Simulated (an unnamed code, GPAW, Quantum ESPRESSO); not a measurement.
# Bands by layer and vacuum level of the (111) face of fcc Al (9-atom slab), part 4 of 8

Wanted: the bands by layer, the work function or ionisation potential, and valence spectra of the (111) face of fcc Al (9-atom slab).

What experiments report for this system:
- Work function, clean Al(111): 4.24 eV (quoted literature experimental value). Quoted in “Microstructure, Corrosion and Mechanical Properties of TiC Particles/Al-5Mg Composite Fillers for Tungsten Arc Welding of 5083 Aluminum Alloy”, 2019, pmc:6766326.

unnamed code, Quantum ESPRESSO 7.5 and GPAW 26.7.0; DFT, PBE, plane-wave PAW, default files, scalar-relativistic (the session's first sound run).

So far, work function, upper face (eV): step 3 (relaxing the atoms) 4.04; step 4 (bands by layer) 4.08; step 5 (core levels by total-energy differences) 4.07.

**6. Quantum ESPRESSO: self-consistent run**

This step: DFT, PBE, plane waves, ultrasoft GBRV pseudopotentials, scalar-relativistic (Quantum ESPRESSO 7.5).

System of this step: Al. The cell holds 9 atoms: 9 Al. Its edges and angles: a = 2.864 Å, b = 2.864 Å, c = 34.704 Å, α = 90.0°, β = 90.0°, γ = 60.0°. It derives from Al. How the cell was made: stoichiometric; both faces alike. Regions: L1, 1 atom (1 Al); L2, 1 atom (1 Al); L3, 1 atom (1 Al); mid, 1 atom (1 Al); rest, 5 atoms (5 Al). Vacuum lies along c.

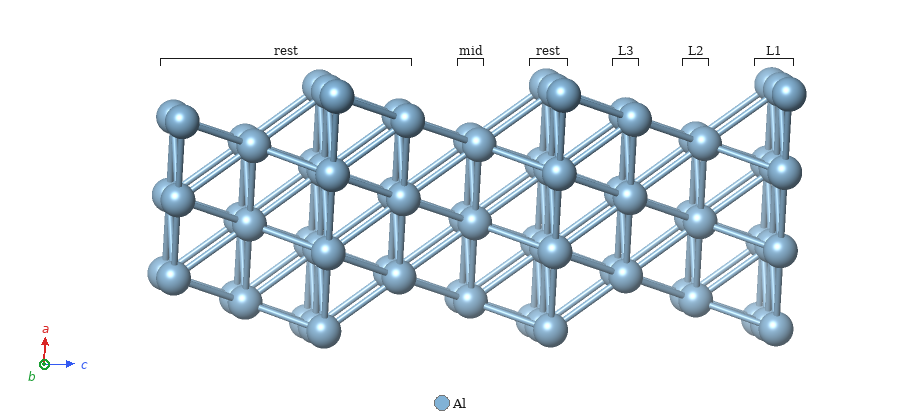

The cell of this step (aluminium light blue). 3×2×1 cells are drawn. Some periodic images of atoms are drawn too.

The main run's cell is run in Quantum ESPRESSO, with other potentials, to see which digits hang on the program.

Input file scf.in:

```
&control
  calculation = 'scf'
  prefix = 'pes'
  outdir = './tmp'
  pseudo_dir = './pp'
  tprnfor = .true.
/
&system
  ibrav = 0
  nat = 9
  ntyp = 1
  ecutwfc = 40.0
  ecutrho = 200.0
  occupations = 'smearing'
  nbnd = 24
  smearing = 'fd'
  degauss = 0.00367
/
&electrons
  conv_thr = 5.4e-08
  mixing_beta = 0.3
  electron_maxstep = 120
  mixing_mode = 'local-TF'
/
ATOMIC_SPECIES
Al 26.9815 al_pbe_v1.uspp.F.UPF
CELL_PARAMETERS angstrom
 2.863506692 0.000000000 0.000000000
 1.431753346 2.479869539 0.000000000
 0.000000000 0.000000000 34.704347389
ATOMIC_POSITIONS crystal
Al -0.000000000 0.000000000 0.767743741
Al 0.333333333 0.333333333 0.700271758
Al 0.666666667 0.666666667 0.634142854
Al 0.000000000 0.000000000 0.567370333
Al 0.333333333 0.333333333 0.500000000
Al 0.666666667 0.666666667 0.432629667
Al 0.000000000 -0.000000000 0.365857145
Al 0.333333333 0.333333333 0.299728242
Al 0.666666667 0.666666667 0.232256259
K_POINTS automatic
18 18 1 0 0 0
```

Run with:

```sh
$ OMP_NUM_THREADS=1 mpirun -n 4 pw.x -nk 4 -in scf.in > scf.out
```

Output:

```text
Program PWSCF v.7.5 starts

     This program is part of the open-source Quantum ESPRESSO suite
     for quantum simulation of materials; please cite
         "P. Giannozzi et al., J. Phys.:Condens. Matter 21 395502 (2009);
         "P. Giannozzi et al., J. Phys.:Condens. Matter 29 465901 (2017);
         "P. Giannozzi et al., J. Chem. Phys. 152 154105 (2020);
          URL
     in publications or presentations arising from this work. More details at

     Parallel version (MPI & OpenMP), running on       4 processor cores
     Number of MPI processes:                 4
     Threads/MPI process:                     1

     MPI processes distributed on     1 nodes
     9611 MiB available memory on the printing compute node when the environment starts

     Current dimensions of program PWSCF are:
     Max number of different atomic species (ntypx) = 10
     Max number of k-points (npk) =  40000
     Max angular momentum in pseudopotentials (lmaxx) =  4
     Message from routine setup:
     using ibrav=0 with symmetry is DISCOURAGED, use correct ibrav instead

     K-points division:     npool     =       4
     Subspace diagonalization in iterative solution of the eigenvalue problem:
     a serial algorithm will be used

     G-vector sticks info
     --------------------
     sticks:   dense  smooth     PW     G-vecs:    dense   smooth      PW
     Sum         409     313    109                79243    56641   10433

     Using Slab Decomposition

     bravais-lattice index     =            0
     lattice parameter (alat)  =       5.4112  a.u.
     unit-cell volume          =    1663.0585 (a.u.)^3
     number of atoms/cell      =            9
     number of atomic types    =            1
     number of electrons       =        27.00
     number of Kohn-Sham states=           24
     kinetic-energy cutoff     =      40.0000  Ry
     charge density cutoff     =     200.0000  Ry
     scf convergence threshold =      5.4E-08
     mixing beta               =       0.3000
     number of iterations used =            8  local-TF  mixing
     Exchange-correlation= SLA  PW   PBE  PBE
                           (   1   4   3   4   0   0   0)

     celldm(1)=   5.411243  celldm(2)=   0.000000  celldm(3)=   0.000000
     celldm(4)=   0.000000  celldm(5)=   0.000000  celldm(6)=   0.000000

     crystal axes: (cart. coord. in units of alat)
               a(1) = (   1.000000   0.000000   0.000000 )
               a(2) = (   0.500000   0.866025   0.000000 )
               a(3) = (   0.000000   0.000000  12.119527 )

     reciprocal axes: (cart. coord. in units 2 pi/alat)
               b(1) = (  1.000000 -0.577350  0.000000 )
               b(2) = (  0.000000  1.154701  0.000000 )
               b(3) = (  0.000000  0.000000  0.082511 )

     PseudoPot. # 1 for Al read from file:
     ./pp/al_pbe_v1.uspp.F.UPF
     Pseudo is Ultrasoft + core correction, Zval =  3.0
     Generated by new atomic code, or converted to UPF format
     Using radial grid of  893 points,  3 beta functions with:
                l(1) =   0
                l(2) =   1
                l(3) =   2
     Q(r) pseudized with  8 coefficients,  rinner =    0.900   0.900   0.900
                                                       0.900   0.900

     atomic species   valence    mass     pseudopotential
     Al                3.00    26.98150     Al( 1.00)

     12 Sym. Ops., with inversion, found ( 6 have fractional translation)

   Cartesian axes

     site n.     atom                  positions (alat units)
         1        Al     tau(   1) = (   0.0000000   0.0000000   9.3046912  )
         2        Al     tau(   2) = (   0.5000000   0.2886751   8.4869627  )
         3        Al     tau(   3) = (   1.0000000   0.5773503   7.6855116  )
         4        Al     tau(   4) = (   0.0000000   0.0000000   6.8762602  )
         5        Al     tau(   5) = (   0.5000000   0.2886751   6.0597636  )
         6        Al     tau(   6) = (   1.0000000   0.5773503   5.2432670  )
         7        Al     tau(   7) = (   0.0000000   0.0000000   4.4340156  )
         8        Al     tau(   8) = (   0.5000000   0.2886751   3.6325646  )
         9        Al     tau(   9) = (   1.0000000   0.5773503   2.8148361  )

     number of k points=    37  Fermi-Dirac smearing, width (Ry)=  0.0037
                       cart. coord. in units 2pi/alat
        k(    1) = (   0.0000000   0.0000000   0.0000000), wk =   0.0061728
        k(    2) = (   0.0000000   0.0641500   0.0000000), wk =   0.0370370
        k(    3) = (   0.0000000   0.1283001   0.0000000), wk =   0.0370370
        k(    4) = (   0.0000000   0.1924501   0.0000000), wk =   0.0370370
        k(    5) = (   0.0000000   0.2566001   0.0000000), wk =   0.0370370
        k(    6) = (   0.0000000   0.3207501   0.0000000), wk =   0.0370370
        k(    7) = (   0.0000000   0.3849002   0.0000000), wk =   0.0370370
        k(    8) = (   0.0000000   0.4490502   0.0000000), wk =   0.0370370
        k(    9) = (   0.0000000   0.5132002   0.0000000), wk =   0.0370370
        k(   10) = (   0.0000000  -0.5773503   0.0000000), wk =   0.0185185
        k(   11) = (   0.0555556   0.0962250   0.0000000), wk =   0.0370370
        k(   12) = (   0.0555556   0.1603751   0.0000000), wk =   0.0740741
        k(   13) = (   0.0555556   0.2245251   0.0000000), wk =   0.0740741
        k(   14) = (   0.0555556   0.2886751   0.0000000), wk =   0.0740741
        k(   15) = (   0.0555556   0.3528252   0.0000000), wk =   0.0740741
        k(   16) = (   0.0555556   0.4169752   0.0000000), wk =   0.0740741
[...]
k(   30) = (   0.1666667  -0.6094253   0.0000000), wk =   0.0740741
        k(   31) = (   0.2222222   0.3849002   0.0000000), wk =   0.0370370
        k(   32) = (   0.2222222  -0.7056503   0.0000000), wk =   0.0740741
        k(   33) = (   0.2222222  -0.6415003   0.0000000), wk =   0.0740741
        k(   34) = (   0.2222222  -0.5773503   0.0000000), wk =   0.0370370
        k(   35) = (   0.2777778  -0.6735753   0.0000000), wk =   0.0370370
        k(   36) = (   0.2777778  -0.6094253   0.0000000), wk =   0.0740741
        k(   37) = (   0.3333333  -0.5773503   0.0000000), wk =   0.0123457

     Dense  grid:    79243 G-vectors     FFT dimensions: (  27,  27, 300)

     Smooth grid:    56641 G-vectors     FFT dimensions: (  24,  24, 270)

     Initial potential from superposition of free atoms

     starting charge      26.9778, renormalised to      27.0000

[...]

     total energy              =     -60.31777919 Ry
     estimated scf accuracy    <       0.00000223 Ry

     iteration # 14     ecut=    40.00 Ry     beta= 0.30
     Davidson diagonalization with overlap
     ethr =  8.25E-09,  avg # of iterations =  1.8

     negative rho (up, down):  1.831E-04 0.000E+00

     total energy              =     -60.31777892 Ry
     estimated scf accuracy    <       0.00000105 Ry

     iteration # 15     ecut=    40.00 Ry     beta= 0.30
     Davidson diagonalization with overlap
     ethr =  3.90E-09,  avg # of iterations =  1.9

     negative rho (up, down):  1.750E-04 0.000E+00

     total energy              =     -60.31777906 Ry
     estimated scf accuracy    <       0.00000009 Ry

     iteration # 16     ecut=    40.00 Ry     beta= 0.30
     Davidson diagonalization with overlap
     ethr =  3.29E-10,  avg # of iterations =  2.3

     negative rho (up, down):  1.758E-04 0.000E+00

     End of self-consistent calculation

          k = 0.0000 0.0000 0.0000 (  7225 PWs)   bands (ev):

    -7.9016  -7.6933  -7.2683  -6.7245  -6.0494  -5.2447  -4.2970  -3.1714
    -1.9187  -0.7812   0.7071   2.2239   3.7254   5.1781   6.3432   7.1233
     7.2819   8.4964   8.6427  10.3493  10.4697  12.5071  12.5869  13.8727

          k = 0.0000 0.0642 0.0000 (  7243 PWs)   bands (ev):

    -7.8273  -7.6191  -7.1943  -6.6506  -5.9758  -5.1714  -4.2242  -3.0990
    -1.8464  -0.7112   0.7769   2.2928   3.7931   5.2450   6.4122   7.1939
     7.3534   8.5635   8.7080  10.4064  10.5260  12.2271  12.4018  12.5145

          k = 0.0000 0.1283 0.0000 (  7213 PWs)   bands (ev):

    -7.6045  -7.3967  -6.9723  -6.4293  -5.7554  -4.9520  -4.0060  -2.8821
    -1.6299  -0.5012   0.9859   2.4983   3.9944   5.4425   6.6156   7.4017
     7.5651   8.7514   8.8896  10.2169  10.3659  10.4794  10.6537  10.9580

          k = 0.0000 0.1925 0.0000 (  7163 PWs)   bands (ev):

    -7.2340  -7.0266  -6.6030  -6.0611  -5.3886  -4.5870  -3.6431  -2.5217
    -1.2707  -0.1520   1.3319   2.8363   4.3205   5.7502   6.9144   7.6730
     7.8846   8.2509   8.4298   8.6076   9.1355   9.1630   9.4218   9.7832

          k = 0.0000 0.2566 0.0000 (  7139 PWs)   bands (ev):

    -6.7166  -6.5100  -6.0875  -5.5471  -4.8767  -4.0776  -3.1370  -2.0195
    -0.7716   0.3345   1.8087   3.2897   4.7125   5.8355   6.3519   6.5760
     6.7852   7.1974   7.5919   7.8374   8.3039   8.4624   8.6062   9.3876

          k = 0.0000 0.3208 0.0000 (  7113 PWs)   bands (ev):

    -6.0538  -5.8481  -5.4271  -4.8889  -4.2212  -3.4258  -2.4900  -1.3788
[...]
k = 0.0000 0.3849 0.0000 (  7100 PWs)   bands (ev):

[...]
k = 0.0000 0.4491 0.0000 (  7052 PWs)   bands (ev):

[...]
k = 0.0000 0.5132 0.0000 (  7016 PWs)   bands (ev):

[...]
k = 0.0000-0.5774 0.0000 (  7028 PWs)   bands (ev):

[...]
k = 0.0556 0.0962 0.0000 (  7219 PWs)   bands (ev):

[...]
k = 0.0556 0.1604 0.0000 (  7176 PWs)   bands (ev):

[...]
k = 0.0556 0.2245 0.0000 (  7160 PWs)   bands (ev):

[...]
k = 0.0556 0.2887 0.0000 (  7124 PWs)   bands (ev):

[...]
k = 0.0556 0.3528 0.0000 (  7111 PWs)   bands (ev):

[...]
k = 0.0556 0.4170 0.0000 (  7091 PWs)   bands (ev):

[...]
k = 0.0556 0.4811 0.0000 (  7042 PWs)   bands (ev):

[...]
k = 0.0556-0.6094 0.0000 (  7019 PWs)   bands (ev):

[...]
k = 0.1111 0.1925 0.0000 (  7131 PWs)   bands (ev):

[...]
k = 0.1111 0.2566 0.0000 (  7141 PWs)   bands (ev):

[...]
k = 0.1111 0.3208 0.0000 (  7125 PWs)   bands (ev):

[...]
k = 0.1111 0.3849 0.0000 (  7105 PWs)   bands (ev):

[...]
k = 0.1111 0.4491 0.0000 (  7065 PWs)   bands (ev):

[...]
k = 0.1111-0.6415 0.0000 (  7061 PWs)   bands (ev):

[...]
k = 0.1111-0.5774 0.0000 (  7056 PWs)   bands (ev):

[...]
k = 0.1667 0.2887 0.0000 (  7119 PWs)   bands (ev):

[...]
k = 0.1667 0.3528 0.0000 (  7120 PWs)   bands (ev):

[...]
k = 0.1667 0.4170 0.0000 (  7088 PWs)   bands (ev):

[...]
k = 0.1667-0.6736 0.0000 (  7080 PWs)   bands (ev):

[...]
k = 0.1667-0.6094 0.0000 (  7072 PWs)   bands (ev):

[...]
k = 0.2222 0.3849 0.0000 (  7105 PWs)   bands (ev):

[...]
k = 0.2222-0.7057 0.0000 (  7099 PWs)   bands (ev):

[...]
k = 0.2222-0.6415 0.0000 (  7087 PWs)   bands (ev):

[...]
k = 0.2222-0.5774 0.0000 (  7090 PWs)   bands (ev):

[...]
k = 0.2778-0.6736 0.0000 (  7102 PWs)   bands (ev):

[...]
1.4053   1.5330   1.5673   1.7816   1.9266   1.9906   2.3947   2.6852
     3.0928   3.2960   3.8109   3.9292   4.3122   4.6017   4.9834   5.2748

          k = 0.2778-0.6094 0.0000 (  7083 PWs)   bands (ev):

    -1.2822  -1.0866  -0.6837  -0.1817  -0.0157   0.1800   0.4524   0.5883
     1.0292   1.1543   1.2568   1.4410   1.5746   1.8208   2.0409   2.2983
     2.6415   2.8173   3.5510   3.8635   4.2050   4.7864   4.8424   4.9723

          k = 0.3333-0.5774 0.0000 (  7080 PWs)   bands (ev):

    -0.0883  -0.0829  -0.0829   0.0976   0.1048   0.1048   0.4558   0.4558
     0.6050   0.9415   1.0522   1.0522   1.4598   1.6397   1.6397   1.9218
     2.5354   2.5354   3.7357   3.7357   3.9308   4.6706   4.6706   4.8168

     the Fermi energy is     3.1624 ev

!    total energy              =     -60.31777908 Ry
     estimated scf accuracy    <       0.00000003 Ry
     smearing contrib. (-TS)   =      -0.00204528 Ry
     internal energy E=F+TS    =     -60.31573380 Ry

     The total energy is F=E-TS. E is the sum of the following terms:
     one-electron contribution =    -600.49249467 Ry
     hartree contribution      =     309.05290605 Ry
     xc contribution           =     -38.47740702 Ry
     ewald contribution        =     269.60126184 Ry

     convergence has been achieved in  16 iterations

     negative rho (up, down):  1.758E-04 0.000E+00

     Forces acting on atoms (cartesian axes, Ry/au):

     atom    1 type  1   force =     0.00000000    0.00000000    0.00094073
     atom    2 type  1   force =    -0.00000000   -0.00000000    0.00133791
     atom    3 type  1   force =    -0.00000000    0.00000000   -0.00063217
     atom    4 type  1   force =    -0.00000000   -0.00000000   -0.00244542
     atom    5 type  1   force =    -0.00000000    0.00000000    0.00000000
     atom    6 type  1   force =     0.00000000    0.00000000    0.00244542
     atom    7 type  1   force =     0.00000000    0.00000000    0.00063217
     atom    8 type  1   force =     0.00000000    0.00000000   -0.00133791
     atom    9 type  1   force =     0.00000000    0.00000000   -0.00094073

     Total force =     0.004256     Total SCF correction =     0.000286

     XML data file, charge density, pseudopotentials, collected wavefunctions

     Called by init_run:

     Called by electrons:

     Called by c_bands:

     Called by *egterg:

     Called by h_psi:

     General routines

     Parallel routines

=------------------------------------------------------------------------------=
   JOB DONE.
=------------------------------------------------------------------------------=
```

Numbers from this step:

```
free energy  : -820.6652 eV
Fermi energy : 3.162 eV
```

**7. Quantum ESPRESSO: planar potential**

pp.x writes the bare plus Hartree potential and average.x takes its planar mean, whose flat part in the vacuum is the vacuum level.

Input file pp.in:

```
&inputpp
  prefix = 'pes'
  outdir = './tmp'
  filplot = 'v.dat'
  plot_num = 11
/
```

Input file average.in:

```
1
v.dat
1.0
400
3
3.779
```

Run with:

```sh
$ OMP_NUM_THREADS=1 pp.x -in pp.in > pp.out
$ OMP_NUM_THREADS=1 average.x < average.in > average.out
```

Output:

```text
[banner, memory and clock lines left out]
Program POST-PROC v.7.5 starts

          URL

     ./tmp/pes.save/

     IMPORTANT: XC functional enforced from input :
     Exchange-correlation= PBE
                           (   1   4   3   4   0   0   0)
     Any further DFT definition will be discarded
     Please, verify this is what you really want

     G-vector sticks info

     negative rho (up, down):  1.758E-04 0.000E+00

     Calling punch_plot, plot_num =  11
     Writing data to file  v.dat
     Message from routine chdens:
     namelist plot not found or invalid, exiting
```

Numbers from this step:

| Property | Result |
| --- | --- |
| work function, upper face | 4.083 eV |
| work function, lower face | 4.083 eV |

The planar mean, electrostatic potential oscillates, so the rows of the table below give means over windows of 2.34 Å about each position, cut where the curve ends. Its maxima inside the range that stand out by 2 % of the span (Å: eV): 9.2: -0.446, 11.5: -0.669, 13.9: -0.582, 16.2: -0.480, 18.5: -0.480, 20.8: -0.582, 23.2: -0.669, 25.5: -0.446. Its minima: 8.1: -14.1, 10.4: -14.2, 12.7: -14.2, 15.0: -14.2, 17.4: -14.2, 19.7: -14.2, 22.0: -14.2, 24.3: -14.2, 26.6: -14.1.

From the Fermi level. Planar mean, electrostatic potential against z; means over each step:

```tsv
z (Å)	planar mean, electrostatic potential (eV)
1.17	4.08
3.51	4.08
5.85	3.42
8.19	-6.60
10.53	-6.77
12.87	-6.77
15.21	-6.74
17.55	-6.72
19.89	-6.76
22.23	-6.79
24.57	-6.73
26.91	-6.19
29.25	3.83
31.59	4.08
33.93	4.08
```

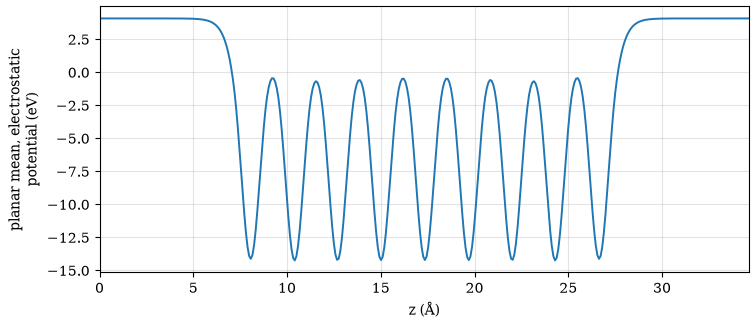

Planar mean, electrostatic potential against z.

(Part 4 of 8 ends here.)

[Logs are printed without paths, hosts, clocks, repeated set-up lines and the standing remarks that a program may print on its own settings, such as how far it seeks lower states.]

[Hosts, paths, dates, database ids (printed as entryN), source tags and the programs' standing remarks are cut or masked in the printed files.]

[Maps of the electrostatic potential energy from the unnamed code leave out the sawtooth potential of an applied field or a dipole correction, so their vacuum need not be flat; work functions include it.]
